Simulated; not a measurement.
# SnSeS (P3m1): comparison of functionals at one structure from a Python script

How far apart do the functionals lie for SnSeS (P3m1) at one structure? A script is to give a comparison of functionals at one structure; the system is SnSeS (P3m1).

Computed with an electronic-structure code through its Python package. The levels of theory stand in the script.

## 1. Starting point

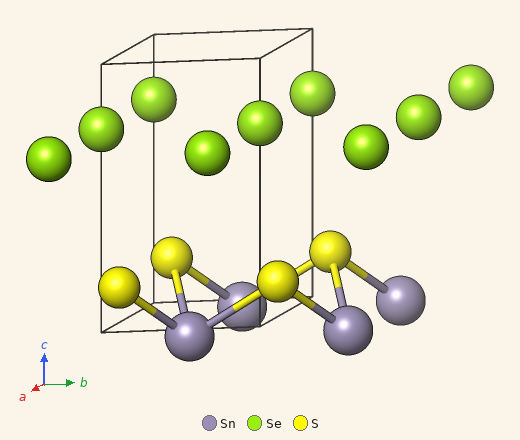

The starting structure, viewed slightly off an axis; tin purple, selenium green, sulfur yellow. 2×2×1 cells are drawn. Atoms on cell faces are repeated.

The script holds or builds the structure itself.

## 2. The script

File xc.py:

```python
# -*- coding: utf-8 -*-
"""Functional comparison for SnSeS (totals differ with the potentials too)."""

import dft as az
from tabulate import tabulate


def main():
    xtal = (
        az.Lattice.from_parameters(3.760203, 3.760203, 6.364025, alpha=90, beta=90, gamma=120)
        .space_group(156)
        .atom("Sn", (1 / 3, 2 / 3, 0.007646))
        .atom("Se", (0.0, 0.0, 0.75771))
        .atom("S", (2 / 3, 1 / 3, 0.234645))
    )

    calculation = (
        xtal.calculation()
        .pseudopotentials("paw")
        .basis(24 * az.Ry, density_ratio=6)
        .kpoints(length=20)
        .occupations("fixed")
        .mixing("msr1")
        .scf(max_iterations=60, algorithm="direct_min")
        .stress()
    )

    rows = []
    for value in ["r2scan", "pbe", "revpbe", "rpbe", "pbesol"]:
        data = calculation.functional(value).run().report
        rows.append((value, data["free_energy_ev"] / len(data["lattice"]["sites"]), data["n_iterations"], sum(data["stress_gpa"][i][i] for i in range(3)) / 3, data["n_kpoints"]))

    print(tabulate(rows, headers=["functional", "F/atom (eV)", "iterations", "P (GPa)", "k-points"], floatfmt=".4f", tablefmt="simple"))


if __name__ == "__main__":
    main()
```

## 3. What the engine is handed

The engine receives this input (first run):

```yaml
crystal:
  lattice:
    a: 3.760203
    b: 3.760203
    c: 6.364025
    alpha: 90.0
    beta: 90.0
    gamma: 120.0
  space_group: 156
  atoms:
    - { symbol: Sn, position: [0.3333333333333333, 0.6666666666666666, 0.007646] }
    - { symbol: Se, position: [0.0, 0.0, 0.75771] }
    - { symbol: S, position: [0.6666666666666666, 0.3333333333333333, 0.234645] }
basis:
  ecutwfc: 326.536634951856
  ecutrho_ratio: 6
kpoints:
  mp_grid:
    grid: [6, 6, 3]
hamiltonian:
  xc: r2scan
  pseudopotentials:
    kind: paw
scf:
  max_iter: 60
  algorithm: direct_min
  mixing:
    algorithm: msr1
  occupations:
    method: fixed
output:
  stress: true
```

## 4. Running it

On the command line:

```bash
$ python xc.py
```

Log:

```text
DeckWarning: basis.ecutwfc = 326.536634951856 eV is below the records' recommended 500 eV, and the density's cutoff is lower with it unless basis.ecutrho_ratio is high enough to keep the records' density cutoff: compare with a run at a higher cutoff
DeckWarning: basis.ecutrho_ratio = 6 (ecutrho = 1959.219809711136 eV) is below the records' recommended 2000 eV
functional      F/atom (eV)    iterations    P (GPa)    k-points
------------  -------------  ------------  ---------  ----------
r2scan           -4141.2937             6     0.0387          17
pbe              -4132.1158             6     2.0719          17
revpbe           -4136.4109             6     3.3485          17
rpbe             -4138.1386             5     3.8021          17
pbesol           -4086.6481             5    -0.6138          17
```

(Warnings from the package without file and line, repeats left out.)

Wall time 21 s (1 thread, shared host).

## 5. Inputs of later runs

The engine's inputs for some of the other runs:

Run 2, against run 1:

```diff
@@ -21 +21 @@
-  xc: r2scan
+  xc: pbe
```

Run 3, against run 1:

```diff
@@ -21 +21 @@
-  xc: r2scan
+  xc: revpbe
```

Run 4, against run 1:

```diff
@@ -21 +21 @@
-  xc: r2scan
+  xc: rpbe
```

## 6. The runs side by side

From the records of these 5 runs:

| run | functional | energy (eV/atom) | pressure (GPa) | gap on the mesh (eV) | SCF cycles | CPU time (s) |
| --- | --- | --- | --- | --- | --- | --- |
| 1 | r2scan | -4141.2937 | 0.04 | 1.29 | 6 | 7.5 |
| 2 | pbe | -4132.1158 | 2.07 | 0.99 | 6 | 3.7 |
| 3 | revpbe | -4136.4109 | 3.35 | 1.05 | 6 | 2.7 |
| 4 | rpbe | -4138.1386 | 3.80 | 1.07 | 5 | 3 |
| 5 | pbesol | -4086.6481 | -0.61 | 0.92 | 5 | 2.7 |

Totals under unlike functionals or potentials can't be compared directly.

## 7. Outcome

```
     quantity  value
runs compared      5
```

**Reading.** Runs 1, 2, 3, 4, 5: each has a cutoff under the recommended one, so what rests on them isn't a property of the system. From lowest to highest: PBEsol (-0.6 GPa), r2SCAN (0.0 GPa), PBE (2.1 GPa), revPBE (3.3 GPa) and RPBE (3.8 GPa). At a fixed cell a lower pressure means a smaller equilibrium volume, so PBEsol prefers the smallest cell and RPBE the largest. Gaps on the mesh: r2SCAN 1.29 eV, PBE 0.99 eV, revPBE 1.05 eV, RPBE 1.07 eV and PBEsol 0.92 eV. What to keep in mind:
- The cutoff lies under the one recommended for these potentials.
- The structure comes from a database of computed cells and needn't be a stable or known phase.
- Total energies of different functionals can't be compared; pressures, moments and gaps at this one structure can.
